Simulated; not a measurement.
# Structure of KSr₂Cl₅

KSr₂Cl₅ in the monoclinic space group P2₁/c; a = 8.780 Å, b = 7.774 Å, c = 12.558 Å and β = 90.0°. Cell and atoms were relaxed with PBEsol.

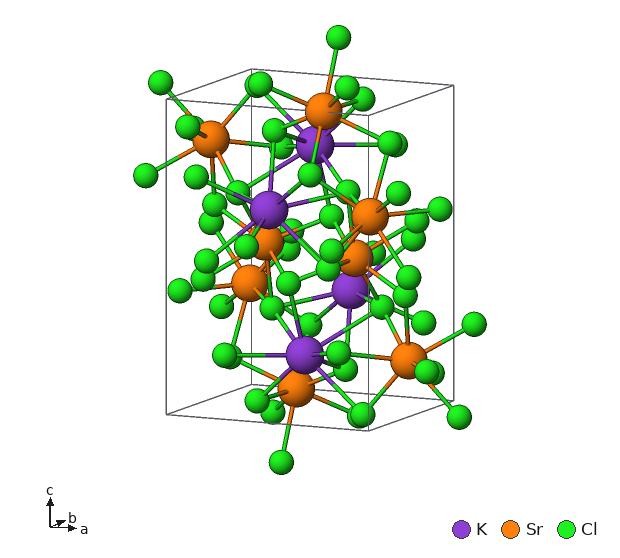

Thin lines mark the conventional cell. Atoms beyond the cell are drawn where they complete the neighbours of those inside.

Each K has eight Cl neighbours, 3.08–3.56 Å away. Of the 8 Sr atoms in the cell, 4 have eight Cl neighbours, 2.96–3.05 Å away. The other 4 have seven Cl neighbours, 2.83–3.00 Å away. Taken together, the bonds run through the whole crystal in three dimensions.

The conventional cell holds 4 formula units in 857.2 Å³, which makes a density of 3.03 g/cm³. The run says nothing on whether this crystal structure is the stable one.

Measured cost: 2.6 min on 4 threads of Arm Neoverse V2, shared host (cell relaxation, PBEsol, KSr2Cl5, 32 atoms, k-mesh 3×4×2, cutoff 420 eV).
